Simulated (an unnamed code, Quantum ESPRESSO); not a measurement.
# Phonons of Ca computed with the unnamed code and Quantum ESPRESSO

Calcium (Ca), cubic, space group Fm3̄m (No. 225), a = 5.454 Å. All runs use PBEsol.

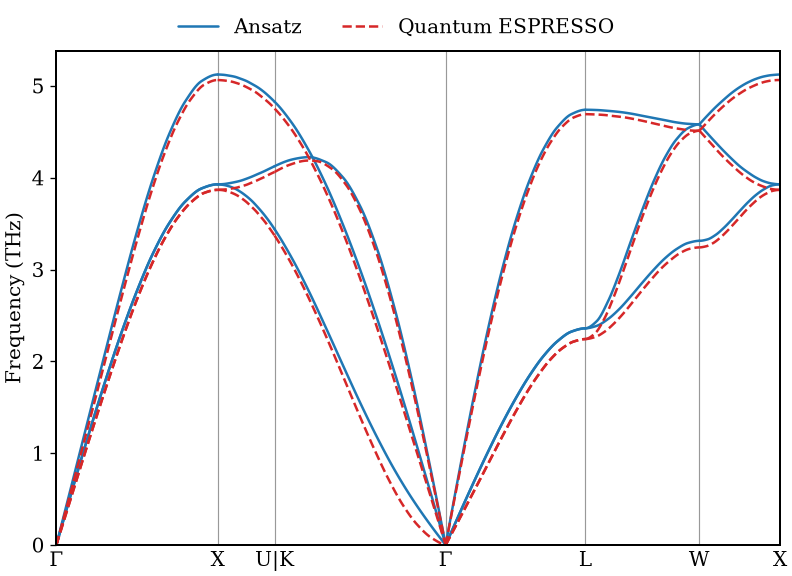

| branch at W | unnamed code (THz) | Quantum ESPRESSO (THz) |
| --- | --- | --- |
| 1 | 3.31 | 3.24 |
| 2 | 4.58 | 4.51 |
| 3 | 4.58 | 4.51 |

At the labelled points that lie on all the meshes, no frequency differs by more than 0.12 THz, or 2.3 % of the highest one. The largest difference on the whole path is 0.22 THz, between Γ and K, about 30 % of the way from Γ, where both curves are interpolated. Besides the program, at least the pseudopotentials, the smearing, the cutoffs and the k-point meshes differ between the runs.

Measured cost of this study's runs, whether or not they are used above (PBEsol, Ca, 1 atom, q-mesh 4×4×4), on shared hosts:

| program | run | k-mesh | cutoff | hardware | wall time |
| --- | --- | --- | --- | --- | --- |
| unnamed code | DFPT phonons | 16×16×16 | 420 eV | 4 threads of Arm Neoverse V2 | 1.8 min |

Each time is that of one step. Some steps read the files of earlier runs, which need not all be listed here.

[This study's Quantum ESPRESSO runs used version 7.5.]
